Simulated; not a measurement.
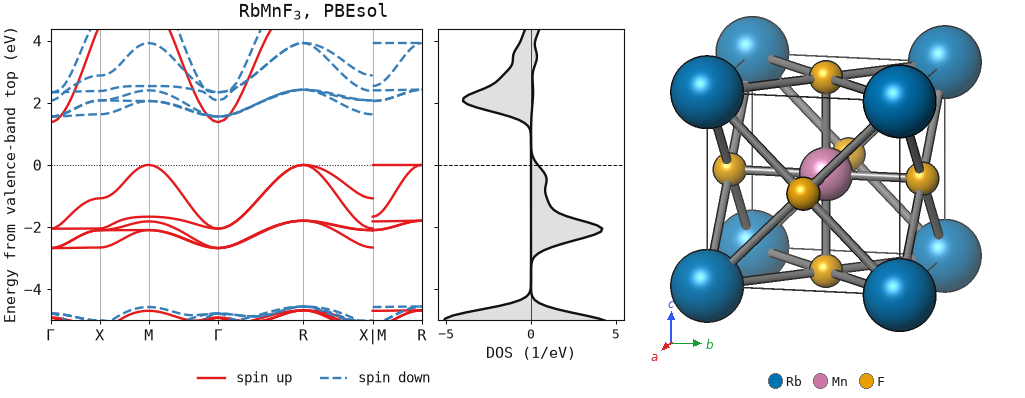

Band structure and density of states, beside the structure. Energies are counted from the top of the valence band. Spin-down states are drawn negative. The DOS curve is built from the levels of the k mesh with Gaussians 0.55 eV wide, which also blur the band edges; ripples of that width can come from the mesh.

System: cubic perovskite-type RbMnF₃, space group Pm-3m, 5 atoms in the cell; cubic a = 4.232 Å.

Level of theory: PBEsol, built-in PAW, collinear spin, ferromagnetic start, no spin-orbit coupling, 6×6×6 k mesh, 420 eV cutoff.

Read off the fundamental gap and say whether it is direct.

The material is gapped. The gap along this path is 1.38 eV and indirect, from the valence-band top at M to the conduction-band bottom at Γ; the smallest direct gap within one spin is 3.43 eV, at Γ. The top filled level has spin up and the bottom empty one spin up.

What do the unequal spin channels mean for the moment?

The two spin channels differ: the cell has a net moment of 5.0 μB, with spin up in the majority.

The run ends ferromagnetic, with 5.00 μB a cell. A cell with one magnetic atom can't hold antiferromagnetic order, which such compounds often take. The PAW data sets were made with another functional. LDA, GGA and most meta-GGA functionals understate gaps. The cell is a database's computed one.

A run of the PBEsol band structure behind this (5 atoms in its input) took 17 s on one thread of Intel Xeon at 2.3 GHz, with a peak memory of 0.5 GiB. Launch command: `dft run input.yaml --threads 1 --pin off --max-ram 3584MiB --backend cpu --events-out ev --progress --plain --runs-dir out`. The host was shared with other jobs. The program was a development build.
